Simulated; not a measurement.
# TaRh3: under pressure

Aim: for TaRh3, follow cell and modes under pressure.

Program: an electronic-structure code. Level of theory: DFT PBEsol, scalar-relativistic, plane waves, PAW. These are calculated values, not measurements.

2 further runs of the same task are left out: 2 set aside as unsound or not needed.

**1. The starting structure**

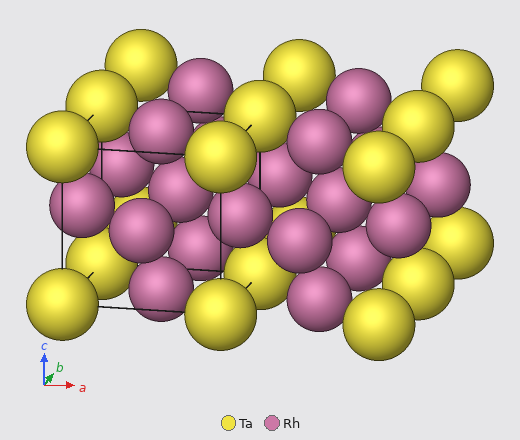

Start, viewed slightly off an axis; tantalum yellow, rhodium pink. 2×2×1 cells are drawn. Atoms on the faces are drawn again on the opposite ones.

As a file:

```
CELL_PARAMETERS angstrom
3.84768 0.00000 0.00000
0.00000 3.84768 0.00000
0.00000 0.00000 3.84768
ATOMIC_POSITIONS crystal
Ta 0.00000 0.00000 0.00000
Rh 0.00000 0.50000 0.50000
Rh 0.50000 0.00000 0.50000
Rh 0.50000 0.50000 0.00000
```

This cell was relaxed beforehand with the same method: volume 14.24 Å³/atom, gap on the mesh none (metal).

**2. The cell under 3 GPa**

At a set pressure the run lowers the enthalpy E + PV, so the energy alone may rise along the way.

input.yaml

```yaml
crystal:
  lattice:
    - [3.8476801597, 0.0, 0.0]
    - [0.0, 3.8476801597, 0.0]
    - [0.0, 0.0, 3.8476801597]
  atoms:
    - { symbol: Ta, position: [0.0, 0.0, 0.0] }
    - { symbol: Rh, position: [0.0, 0.5, 0.5] }
    - { symbol: Rh, position: [0.5, 0.0, 0.5] }
    - { symbol: Rh, position: [0.5, 0.5, 0.0] }
basis:
  ecutwfc: 420
kpoints:
  mp_grid: { grid: [12, 12, 12] }
hamiltonian:
  xc: pbesol
scf:
  occupations: { method: fermi_dirac, width: 0.15 }
output:
  forces: true
  stress: true
  eigenvalues: true
relax:
  adjacent_minimum: "off"
  f_tol: 0.001
  max_steps: 60
  cell: { stress_tol: 0.02, p_target: 3.0 }
```

On the command line:

```
$ dft run input.yaml --threads 1 --pin off --max-ram 3072MiB --backend cpu --events-out ev --progress --plain --runs-dir out
```

What it wrote:

```text
Warning: RAYON_NUM_THREADS=1 ignored (pool sized by the plan → 1); use --threads N
band count auto-derived: 40 (N_el = 64.0; filled up to band 32; 39 by the electrons, moments and atoms)
Engine: dft, aarch64-unknown-linux-gnu
Pseudopotentials: kind: paw
Pseudopotential: Ta, paw, valence charge 13, recommended cutoff 420 eV (normal), Ta.paw
Pseudopotential: Rh, paw, valence charge 17, recommended cutoff 420 eV (normal), Rh.paw
Functional definition: PBEsol
  exchange = pbesol_x
  correlation = pbesol_c
Crystal: 4 atoms, lattice volume = 56.964 Å³
Basis set: ecut = 420 eV, 1141 PW (Γ), exchange–correlation on 54×54×54 points (8 copies of the dense FFT grid, shifted against one another)
Bands: 40, of which v1, the nominal top of the filled ones, is band 32 counted from 1 (31 counted from 0)
Symmetry: 48 space group operations
Space group: Pm-3m (ITA 221), of the structure as read, at distance tolerance 3.8e-5 Å
k-points: 84 of 1728
Non-local potential: Ta, projectors of the file, l = 0: 3, l = 1: 2, l = 2: 2, l = 3: 1
Non-local potential: Rh, projectors of the file, l = 0: 3, l = 1: 2, l = 2: 2, l = 3: 1
PAW form: soft (Blöchl's): semilocal exchange-correlation on the pseudo side does not see the compensation charge
PAW frozen core: Ta, regenerated for the run's functional, and the local potential with it (the file was generated under x = pbe(κ = 0.804, μ = 0.2195149727645171), c = pbe(β = 0.06672455060314922))
PAW frozen core: Rh, regenerated for the run's functional, and the local potential with it (the file was generated under x = pbe(κ = 0.804, μ = 0.2195149727645171), c = pbe(β = 0.06672455060314922))
PAW one-centre angular grid: Ta, 590 points (default); XC on 64 Gauss nodes
PAW one-centre angular grid: Rh, 590 points (default); XC on 64 Gauss nodes
Initial density: superposition of atomic densities (neutral atoms: chi_scale 0, normalization atom), corrected by the library's trained network
Initial wavefunctions: pseudopotential atomic-orbital guess
Functional: x = pbesol(κ = 0.804, μ = 0.12345679012345678), c = pbesol(β = 0.046)
SCF iter   1: F=—  HF=-28825.329134 eV  |F-HF|=—  |Δ(HF+E_count)|=         —  Δρ=1.01e-2  dr2=7.53e-2  ethr=1.77e-3  ⟨swp⟩=5.5  Hψ=11723  notcnv=0
preconditioner: auto → Kerker (q_TF=auto, 2.782 Å⁻¹)  [metal: Δε(μ)=0.012 eV  Ē_g=6.389 eV  σ=0.150 eV  W_gap=0.02  n_scr=18 (ndim 8)  ℏωp=27.8 eV  f_vac=0.000  D(μ)=2.22/eV (n_scr^D=18)]
SCF iter   2: F=—  HF=-28825.321669 eV  |F-HF|=—  |Δ(HF+E_count)|=   7.47e-3  Δρ=4.42e-3  dr2=1.61e-2  ethr=1.18e-4  ⟨swp⟩=1.0  Hψ=4032  notcnv=0
SCF iter   3: F=—  HF=-28825.319278 eV  |F-HF|=—  |Δ(HF+E_count)|=   2.39e-3  Δρ=7.29e-4  dr2=3.95e-4  ethr=2.52e-5  ⟨swp⟩=2.0  Hψ=4080  notcnv=0
SCF iter   4: F=—  HF=-28825.319217 eV  |F-HF|=—  |Δ(HF+E_count)|=   6.14e-5  Δρ=1.30e-4  dr2=2.24e-5  ethr=6.17e-7  ⟨swp⟩=2.2  Hψ=5367  notcnv=0
SCF iter   5: F=—  HF=-28825.319229 eV  |F-HF|=—  |Δ(HF+E_count)|=   1.20e-5  Δρ=3.45e-5  dr2=3.90e-7  ethr=3.49e-8  ⟨swp⟩=1.2  Hψ=3472  notcnv=0
SCF iter   6: F=-28825.319229 eV  HF=-28825.319229 eV  |F-HF|=3.63e-9  |Δ(HF+E_count)|=   7.24e-8  Δρ=4.40e-6  dr2=1.00e-8  ethr=1.56e-10  ⟨swp⟩=5.1  Hψ=12196  notcnv=0
SCF 1 converged in 6 iterations: F = -28825.319229 eV  dr2 = 1.00e-8
relax step   1: F+E_penalty+E_count = -28825.31922895 eV  Δ(F+E_penalty+E_count) = +0.000e0 eV  max|allowed force component| = 5.575e-29 eV/Å  Δτ_max = 0.0000 Å  P = -0.001 GPa  Ω = 56.964 Å³  (6 SCF iters, dr2 threshold 1.00e-7 eV, accepted)
Crystal: 4 atoms, lattice volume = 55.582 Å³
Basis set: ecut = 420 eV, 1045 PW (Γ), exchange–correlation on 54×54×54 points (8 copies of the dense FFT grid, shifted against one another)
Initial density: handed on by an earlier stage of this run
Initial wavefunctions: those handed on with the density
iter 1 solved again at ethr=7.98e-5 eV; its pass at ethr=3.10e-3 eV (dr2=5.11e-2 eV) is discarded
SCF iter   1: F=—  HF=-28825.294674 eV  |F-HF|=—  |Δ(HF+E_count)|=         —  Δρ=6.52e-3  dr2=4.64e-2  ethr=7.98e-5  ⟨swp⟩=1.0  Hψ=14029  notcnv=0
preconditioner: auto → Kerker (q_TF=auto, 2.793 Å⁻¹)  [metal: Δε(μ)=0.027 eV  Ē_g=6.576 eV  σ=0.150 eV  W_gap=0.05  n_scr=18 (ndim 8)  ℏωp=28.2 eV  f_vac=0.000  D(μ)=2.13/eV (n_scr^D=18)]
SCF iter   2: F=—  HF=-28825.290214 eV  |F-HF|=—  |Δ(HF+E_count)|=   4.46e-3  Δρ=3.37e-3  dr2=1.40e-2  ethr=7.24e-5  ⟨swp⟩=1.0  Hψ=3360  notcnv=0
SCF iter   3: F=—  HF=-28825.288271 eV  |F-HF|=—  |Δ(HF+E_count)|=   1.94e-3  Δρ=5.41e-4  dr2=3.52e-4  ethr=2.18e-5  ⟨swp⟩=1.1  Hψ=3369  notcnv=0
SCF iter   4: F=—  HF=-28825.288213 eV  |F-HF|=—  |Δ(HF+E_count)|=   5.79e-5  Δρ=9.92e-5  dr2=6.13e-6  ethr=5.50e-7  ⟨swp⟩=2.1  Hψ=4575  notcnv=0
iter 5 did not close the SCF: its close was put off for the readings that it lacked (scf_convergence_deferred on its scf_iter line)
SCF iter   5: F=-28825.288213 eV  HF=-28825.288213 eV  |F-HF|=2.29e-7  |Δ(HF+E_count)|=   7.62e-8  Δρ=1.95e-5  dr2=3.03e-7  ethr=9.57e-9  ⟨swp⟩=1.8  Hψ=4489  notcnv=0
SCF iter   6: F=-28825.288213 eV  HF=-28825.288213 eV  |F-HF|=1.61e-8  |Δ(HF+E_count)|=   5.06e-8  Δρ=6.03e-6  dr2=2.29e-8  ethr=4.74e-10  ⟨swp⟩=3.0  Hψ=12787  notcnv=0
SCF 2 converged in 6 iterations: F = -28825.288213 eV  dr2 = 2.29e-8
relax step   2: F+E_penalty+E_count = -28825.28821299 eV  Δ(F+E_penalty+E_count) = +3.102e-2 eV  max|allowed force component| = 1.952e-29 eV/Å  Δτ_max = 0.0000 Å  P = +7.561 GPa  Ω = 55.582 Å³  energy of the carried Pulay correction = +8.255e-4 eV  (6 SCF iters, dr2 threshold 4.00e-7 eV, rejected (line search))
Crystal: 4 atoms, lattice volume = 56.407 Å³
iter 1 solved again at ethr=2.62e-5 eV; its pass at ethr=3.10e-3 eV (dr2=1.68e-2 eV) is discarded
SCF iter   1: F=—  HF=-28825.316956 eV  |F-HF|=—  |Δ(HF+E_count)|=         —  Δρ=3.96e-3  dr2=1.75e-2  ethr=2.62e-5  ⟨swp⟩=1.0  Hψ=14009  notcnv=0
preconditioner: auto → Kerker (q_TF=auto, 2.786 Å⁻¹)  [metal: Δε(μ)=0.017 eV  Ē_g=6.513 eV  σ=0.150 eV  W_gap=0.03  n_scr=18 (ndim 8)  ℏωp=28.0 eV  f_vac=0.000  D(μ)=2.22/eV (n_scr^D=18)]
SCF iter   2: F=—  HF=-28825.315279 eV  |F-HF|=—  |Δ(HF+E_count)|=   1.68e-3  Δρ=2.04e-3  dr2=5.22e-3  ethr=2.62e-5  ⟨swp⟩=1.0  Hψ=3360  notcnv=0
SCF iter   3: F=—  HF=-28825.314555 eV  |F-HF|=—  |Δ(HF+E_count)|=   7.24e-4  Δρ=3.21e-4  dr2=1.27e-4  ethr=8.16e-6  ⟨swp⟩=1.1  Hψ=3368  notcnv=0
SCF iter   4: F=—  HF=-28825.314532 eV  |F-HF|=—  |Δ(HF+E_count)|=   2.23e-5  Δρ=5.79e-5  dr2=2.09e-6  ethr=1.98e-7  ⟨swp⟩=2.1  Hψ=4553  notcnv=0
SCF iter   5: F=—  HF=-28825.314540 eV  |F-HF|=—  |Δ(HF+E_count)|=   7.58e-6  Δρ=1.24e-5  dr2=1.12e-7  ethr=3.27e-9  ⟨swp⟩=2.5  Hψ=5648  notcnv=0
SCF iter   6: F=—  HF=-28825.314540 eV  |F-HF|=—  |Δ(HF+E_count)|=   1.88e-8  Δρ=3.97e-6  dr2=9.63e-9  ethr=1.76e-10  ⟨swp⟩=2.3  Hψ=5516  notcnv=0
SCF iter   7: F=—  HF=-28825.314540 eV  |F-HF|=—  |Δ(HF+E_count)|=   1.65e-9  Δρ=6.27e-7  dr2=3.10e-10  ethr=1.51e-11  ⟨swp⟩=2.0  Hψ=4474  notcnv=0
SCF iter   8: F=—  HF=-28825.314540 eV  |F-HF|=—  |Δ(HF+E_count)|=  9.46e-11  Δρ=1.35e-7  dr2=1.31e-11  ethr=1.00e-12  ⟨swp⟩=1.7  Hψ=3740  notcnv=0
SCF iter   9: F=-28825.314540 eV  HF=-28825.314540 eV  |F-HF|=7.28e-12  |Δ(HF+E_count)|=  7.28e-12  Δρ=4.06e-8  dr2=4.34e-13  ethr=1.00e-12  ⟨swp⟩=5.3  Hψ=13199  notcnv=0
SCF 3 converged in 9 iterations: F = -28825.314540 eV  dr2 = 4.34e-13
relax step   3: F+E_penalty+E_count = -28825.31453981 eV  Δ(F+E_penalty+E_count) = +4.689e-3 eV  max|allowed force component| = 9.614e-30 eV/Å  Δτ_max = 0.0000 Å  P = +2.918 GPa  Ω = 56.407 Å³  energy of the carried Pulay correction = +3.300e-4 eV  (9 SCF iters, accepted)
Crystal: 4 atoms, lattice volume = 56.392 Å³
iter 1 solved again at ethr=8.76e-9 eV; its pass at ethr=3.10e-3 eV (dr2=5.61e-6 eV) is discarded
SCF iter   1: F=—  HF=-28825.314261 eV  |F-HF|=—  |Δ(HF+E_count)|=         —  Δρ=7.19e-5  dr2=5.75e-6  ethr=8.76e-9  ⟨swp⟩=2.2  Hψ=13517  notcnv=0
preconditioner: auto → Kerker (q_TF=auto, 2.786 Å⁻¹)  [metal: Δε(μ)=0.014 eV  Ē_g=6.496 eV  σ=0.150 eV  W_gap=0.02  n_scr=18 (ndim 8)  ℏωp=28.0 eV  f_vac=0.000  D(μ)=2.21/eV (n_scr^D=18)]
SCF iter   2: F=—  HF=-28825.314270 eV  |F-HF|=—  |Δ(HF+E_count)|=   8.50e-6  Δρ=3.67e-5  dr2=1.69e-6  ethr=8.76e-9  ⟨swp⟩=1.0  Hψ=3360  notcnv=0
SCF iter   3: F=—  HF=-28825.314270 eV  |F-HF|=—  |Δ(HF+E_count)|=   2.37e-7  Δρ=5.94e-6  dr2=4.65e-8  ethr=2.65e-9  ⟨swp⟩=1.1  Hψ=3368  notcnv=0
iter 4 did not close the SCF: its close was put off for the readings that it lacked (scf_convergence_deferred on its scf_iter line)
SCF iter   4: F=-28825.314270 eV  HF=-28825.314270 eV  |F-HF|=5.78e-10  |Δ(HF+E_count)|=   8.89e-9  Δρ=1.16e-6  dr2=9.46e-10  ethr=7.27e-11  ⟨swp⟩=2.0  Hψ=4091  notcnv=0
iter 5 did not close the SCF: its close was put off for the readings that it lacked (scf_convergence_deferred on its scf_iter line)
SCF iter   5: F=-28825.314270 eV  HF=-28825.314270 eV  |F-HF|=2.55e-11  |Δ(HF+E_count)|=  5.46e-11  Δρ=2.34e-7  dr2=2.77e-11  ethr=1.48e-12  ⟨swp⟩=2.1  Hψ=4951  notcnv=0
SCF iter   6: F=-28825.314270 eV  HF=-28825.314270 eV  |F-HF|=7.28e-12  |Δ(HF+E_count)|=  7.28e-12  Δρ=6.02e-8  dr2=2.21e-12  ethr=1.00e-12  ⟨swp⟩=1.0  Hψ=7056  notcnv=0
SCF 4 converged in 6 iterations: F = -28825.314270 eV  dr2 = 2.21e-12
relax step   4: F+E_penalty+E_count = -28825.31426958 eV  Δ(F+E_penalty+E_count) = +2.702e-4 eV  max|allowed force component| = 2.794e-29 eV/Å  Δτ_max = 0.0000 Å  P = +3.000 GPa  Ω = 56.392 Å³  energy of the carried Pulay correction = +3.390e-4 eV  (6 SCF iters, dr2 threshold 1.67e-8 eV, accepted)
Initial wavefunctions: pseudopotential atomic-orbital guess (no wavefunctions were taken with the density)
iter 1 solved again at ethr=1.09e-7 eV; its pass at ethr=3.10e-3 eV (dr2=6.98e-5 eV) is discarded
SCF iter   1: F=—  HF=-28825.313926 eV  |F-HF|=—  |Δ(HF+E_count)|=         —  Δρ=1.91e-5  dr2=2.52e-8  ethr=1.09e-7  ⟨swp⟩=3.2  Hψ=19304  notcnv=0
eigensolver tolerance schedule: the retry pair's looser diagonalisation over-reported the residual by 2767.36 of it (diagonalisation noise at 0.11 of the residual, at the tolerance the schedule requests for it); recorded, not acted on — ethr = c·dr2/N_el stays at c = 1.0e-1
SCF iter   2: F=—  HF=-28825.313937 eV  |F-HF|=—  |Δ(HF+E_count)|=   1.10e-5  Δρ=1.02e-5  dr2=6.93e-9  ethr=3.94e-11  ⟨swp⟩=2.9  Hψ=6925  notcnv=0
SCF iter   3: F=—  HF=-28825.313937 eV  |F-HF|=—  |Δ(HF+E_count)|=   5.46e-9  Δρ=6.53e-7  dr2=5.49e-11  ethr=1.08e-11  ⟨swp⟩=2.0  Hψ=5881  notcnv=0
SCF iter   4: F=—  HF=-28825.313937 eV  |F-HF|=—  |Δ(HF+E_count)|=  2.91e-11  Δρ=2.11e-7  dr2=6.53e-12  ethr=1.00e-12  ⟨swp⟩=1.0  Hψ=3360  notcnv=0
iter 5 did not close the SCF: its close was put off for the readings that it lacked (scf_convergence_deferred on its scf_iter line)
SCF iter   5: F=-28825.313937 eV  HF=-28825.313937 eV  |F-HF|=3.64e-12  |Δ(HF+E_count)|=  7.28e-12  Δρ=2.69e-8  dr2=2.43e-13  ethr=1.00e-12  ⟨swp⟩=1.0  Hψ=3360  notcnv=0
iter 6 did not close the SCF: its close was put off for the readings that it lacked (scf_convergence_deferred on its scf_iter line)
SCF iter   6: F=-28825.313937 eV  HF=-28825.313937 eV  |F-HF|=1.09e-11  |Δ(HF+E_count)|=  3.64e-12  Δρ=6.80e-9  dr2=2.14e-14  ethr=1.00e-12  ⟨swp⟩=1.0  Hψ=3360  notcnv=0
iter 7 did not close the SCF: its close was put off for the readings that it lacked (scf_convergence_deferred on its scf_iter line)
SCF iter   7: F=-28825.313937 eV  HF=-28825.313937 eV  |F-HF|=7.28e-12  |Δ(HF+E_count)|=  3.64e-12  Δρ=1.74e-9  dr2=1.43e-15  ethr=1.00e-12  ⟨swp⟩=1.0  Hψ=3360  notcnv=0
iter 8 did not close the SCF: its close was put off for the readings that it lacked (scf_convergence_deferred on its scf_iter line)
SCF iter   8: F=-28825.313937 eV  HF=-28825.313937 eV  |F-HF|=0.00e0  |Δ(HF+E_count)|=  3.64e-12  Δρ=4.03e-10  dr2=6.10e-17  ethr=1.00e-12  ⟨swp⟩=1.0  Hψ=3360  notcnv=0
SCF iter   9: F=-28825.313937 eV  HF=-28825.313937 eV  |F-HF|=0.00e0  |Δ(HF+E_count)|=  3.64e-12  Δρ=1.75e-10  dr2=9.04e-18  ethr=1.00e-12  ⟨swp⟩=1.2  Hψ=7091  notcnv=0
SCF 5 converged in 9 iterations: F = -28825.313937 eV  dr2 = 9.04e-18
relax step   5: F+E_penalty+E_count = -28825.31393698 eV  Δ(F+E_penalty+E_count) = +3.326e-4 eV  max|allowed force component| = 1.091e-29 eV/Å  Δτ_max = 0.0000 Å  P = +2.998 GPa  Ω = 56.392 Å³  stress off target by 1.81e-3 GPa  SCF on the basis re-selected at this cell (its energy is not comparable with the rows above)  (9 SCF iters)
basis re-selected at this cell: Δ(F+E_penalty+E_count) = +3.326e-4 eV, ΔP = -0.002 GPa vs the last step (what re-selecting the basis moved, of the pressure what is left beyond the Pulay correction that the steps carried, after the strain that the cell walked since its last selection, with what the two solves' SCF thresholds leave and, on support functions, any second-order correction that the steps lacked; it is no measure of the basis error at this ecutwfc). This SCF's stress stands 1.81e-3 GPa from its target on what of the cell is left free (relax.cell.stress_tol is 2.00e-2 GPa) and its largest allowed force component is 1.09e-29 eV/Å (relax.f_tol is 1.00e-3 eV/Å): within both
SCF converged after 9 iterations
Free energy (F): -28825.313937 eV
Harris-Foulkes:  -28825.313937 eV  (|F-HF|=0.00e0)
Internal energy: -28825.143854 eV  (E = F + TS)
E sigma→0 (E₀):  -28825.228896 eV
Entropy (-TS):   -0.170083 eV (-42.521 meV/atom)
Fermi energy:    22.521796 eV
--- Per-component energies (eV) ---
  E_band       = -313.718963
  E_kinetic    = 2091.061103
  E_local      = -5303.414642  (includes V_loc(G=0)·N_el)
  E_nonlocal   = 1084.532636
  E_hartree    = 1892.984737
  E_xc         = -882.072320
  E_vxc        = -1042.044299  (∫ρ·V_xc dr)
  E_paw        = -18843.749750  (= ΣΔE_a)
  E_vpaw       = -929.825815  (= ΣTr[D̂ρ^β])
  E_aug_tail   = 0.002581  (compensation charges beyond the density's cutoff)
  E_ewald      = -8865.530444
  E_core_change = 1.042246  (= ΣΔE_core)
  E_smearing   = -0.170083  (= −TS)
  E_closure    = 0.000000  (closes the sum)
  Σ components = -28825.313937   (vs F -28825.313937, Δ=0.00e0)
--- Forces (eV/Å), atoms counted from 1 ---
  atom   1  Ta     0.00000000     0.00000000     0.00000000
  atom   2  Rh     0.00000000     0.00000000    -0.00000000
  atom   3  Rh     0.00000000     0.00000000     0.00000000
  atom   4  Rh     0.00000000     0.00000000     0.00000000
  max |Σ_I F_I| component: 2.71e-29 eV/Å
--- Stress (GPa, compression-positive) ---
        2.998188      -0.000000      -0.000000
       -0.000000       2.998188      -0.000000
        0.000000      -0.000000       2.998188
  P = ⅓ Tr σ = 2.9982 GPa (29.982 kbar)
--- Band table (eV; the first three rows and the last of 84) ---
  k-point 0: bands = ["-56.0610", "-55.9574", "-55.9574", "-45.7052", "-24.1726", "-24.1726", "-24.1726", "-23.9201", "-23.9201", "-23.9201", "-23.6863", "-23.6863", "-23.6863", "-12.1842", "-12.1842", "-12.1842", "14.0869", "16.1257", "16.1257", "16.4438", "16.7490", "16.7490", "16.7490", "19.8546", "19.8546", "19.8546", "21.9738", "21.9738", "22.9968", "23.5392", "23.5392", "23.5392", "25.7676", "25.7676", "25.8645", "25.8645", "25.8645", "27.1813", "27.1813", "27.1813"]
  k-point 1: bands = ["-56.0594", "-55.9589", "-55.9574", "-45.7052", "-24.1679", "-24.1679", "-24.1652", "-23.9215", "-23.9215", "-23.9206", "-23.6941", "-23.6895", "-23.6895", "-12.1891", "-12.1853", "-12.1853", "14.1881", "16.1909", "16.1999", "16.5042", "16.7908", "16.8162", "16.8162", "19.7879", "19.9003", "19.9003", "21.8998", "21.9883", "22.9207", "23.2181", "23.2181", "23.5394", "25.1918", "25.6530", "25.6530", "25.6826", "26.0015", "27.1677", "27.5907", "27.5907"]
  k-point 2: bands = ["-56.0548", "-55.9635", "-55.9573", "-45.7054", "-24.1545", "-24.1545", "-24.1437", "-23.9259", "-23.9259", "-23.9222", "-23.7168", "-23.6985", "-23.6985", "-12.2024", "-12.1885", "-12.1885", "14.4841", "16.3720", "16.4154", "16.6812", "16.9143", "17.0160", "17.0160", "19.5968", "20.0317", "20.0317", "21.6880", "22.0255", "22.4897", "22.4897", "22.6954", "23.5401", "24.2293", "25.1703", "25.1703", "25.4577", "25.7983", "27.1322", "28.4909", "28.4909"]
  k-point 83: bands = ["-55.9912", "-55.9912", "-55.9912", "-45.7043", "-24.2513", "-24.1791", "-24.1791", "-24.1791", "-23.7613", "-23.7613", "-23.7613", "-23.6621", "-23.6621", "-12.2058", "-12.2058", "-12.2058", "16.1870", "16.4963", "16.4963", "16.4963", "19.3379", "19.3379", "19.3379", "19.9019", "19.9019", "19.9019", "20.1862", "20.1862", "23.0875", "23.0875", "23.0875", "23.1628", "23.3635", "23.3635", "23.3635", "25.4043", "25.4043", "25.4043", "26.2564", "26.2564"]
--- Relaxed structure (4 steps of the walk, 3 accepted, 1 SCFs on fresh bases) ---
  F+E_penalty+E_count = -28825.31393698 eV   max|allowed force component| = 1.091e-29 eV/Å   (the final SCF, on the basis selected at the relaxed cell)
  cell:  # Å, volume = 56.3919 Å³
    - [3.8347673543425054, -1.2538606408771066e-34, -6.419766481290786e-35]
    - [-1.8958372890061853e-34, 3.8347673543425054, 0.0]
    - [-6.419766481290786e-35, 0.0, 3.8347673543425054]
  atoms:
    - { symbol: Ta, position: [4.149335150610747e-49, 5.453411912231245e-48, -4.9792021807328767e-48] }
    - { symbol: Rh, position: [-4.321325983277062e-47, 0.5, 0.5] }
    - { symbol: Rh, position: [0.5, -2.77406249260469e-47, 0.5] }
    - { symbol: Rh, position: [0.5, 0.5, 2.608618357049983e-48] }
```

Run time: 45 s. Hardware: 1 thread of Arm Neoverse V2, shared host; peak memory 0.43 GiB.

Relaxation path:

| step | energy from step 1 (eV/cell) | largest force component (eV/Å) | pressure (GPa) | volume (Å³) |
| --- | --- | --- | --- | --- |
| 1 | 0.0000 | 0.0000 | 0.00 | 56.96 |
| 2 | 0.0310 | 0.0000 | 7.56 | 55.58 |
| 3 | 0.0047 | 0.0000 | 2.92 | 56.41 |
| 4 | 0.0050 | 0.0000 | 3.00 | 56.39 |
| 5 | 0.0053 | 0.0000 | 3.00 | 56.39 |

Step 1 is the start. Step 5 repeats the geometry before it on a plane-wave basis chosen anew for that cell, so its energy need not be comparable with the rows above. Step 2 was tried and not accepted.

«Before» is this run's own start.

|  | before | after | change |
| --- | --- | --- | --- |
| a (Å) | 3.848 | 3.835 | -0.3 % |
| b (Å) | 3.848 | 3.835 | -0.3 % |
| c (Å) | 3.848 | 3.835 | -0.3 % |
| volume (Å³/atom) | 14.24 | 14.10 | -1.0 % |
| shortest distance (Å) | 2.721 | 2.712 | -0.3 % |
| space group (0.01 Å) | Pm-3m | Pm-3m | same |

Forces and stress were held to the start's 48 operations: a distortion of lower symmetry was not tested.

**3. Phonons at Γ at 3 GPa**

input.yaml

```yaml
crystal:
  lattice:
    - [3.8347673543, 0.0, 0.0]
    - [0.0, 3.8347673543, 0.0]
    - [0.0, 0.0, 3.8347673543]
  atoms:
    - { symbol: Ta, position: [0.0, 0.0, 0.0] }
    - { symbol: Rh, position: [0.0, 0.5, 0.5] }
    - { symbol: Rh, position: [0.5, 0.0, 0.5] }
    - { symbol: Rh, position: [0.5, 0.5, 0.0] }
basis:
  ecutwfc: 420
kpoints:
  mp_grid: { grid: [12, 12, 12] }
hamiltonian:
  xc: pbesol
scf:
  occupations: { method: fermi_dirac, width: 0.15 }
output:
  eigenvalues: true
phonons:
  method: dfpt
  eigenvectors: true
```

On the command line:

```
$ dft run input.yaml --threads 1 --pin off --max-ram 3072MiB --backend cpu --events-out ev --progress --plain --runs-dir out
```

What it wrote, cut to the lines that bear on the results:

```text
Warning: RAYON_NUM_THREADS=1 ignored (pool sized by the plan → 1); use --threads N
band count auto-derived: 40 (N_el = 64.0; filled up to band 32; 39 by the electrons, moments and atoms)
zone centre: on kpoints.mp_grid the ground state, and the responses unless they are solved on pairs of k-points, stand on 343 of the mesh's 1728 k-points, reduced under 8 symmetry operations, with k and −k counted as one. Each operation leaves every solved displacement unchanged or reverses it
[...]
  k mesh reduced under 8 symmetry operations, with k and −k counted as one. Each operation leaves every solved displacement unchanged or reverses it
  ASR residual: 9.563e-4 → 0.000e0 eV/Å²; symmetrization residual: 1.039e-5 eV/Å²
  ASR residual per site (eV/Å²): 9.56e-4 6.29e-4 6.29e-4 6.29e-4
  Γ frequencies (cm⁻¹): 0.00 0.00 0.00 134.10 134.10 134.10 183.88 183.88 183.88 232.75 232.75 232.75
  non-analytic LO–TO correction: not included (Born effective charges unavailable; polar crystals: no LO–TO splitting at Γ)
```

Wall time 4.3 min (1 thread of Arm Neoverse V2, shared host); peak memory 2.1 GiB.

The optical modes at Γ, the three translations left out (i: imaginary):

| cm⁻¹ | modes |
| --- | --- |
| 134 | 3 |
| 184 | 3 |
| 233 | 3 |

[end of part 1 of 4]
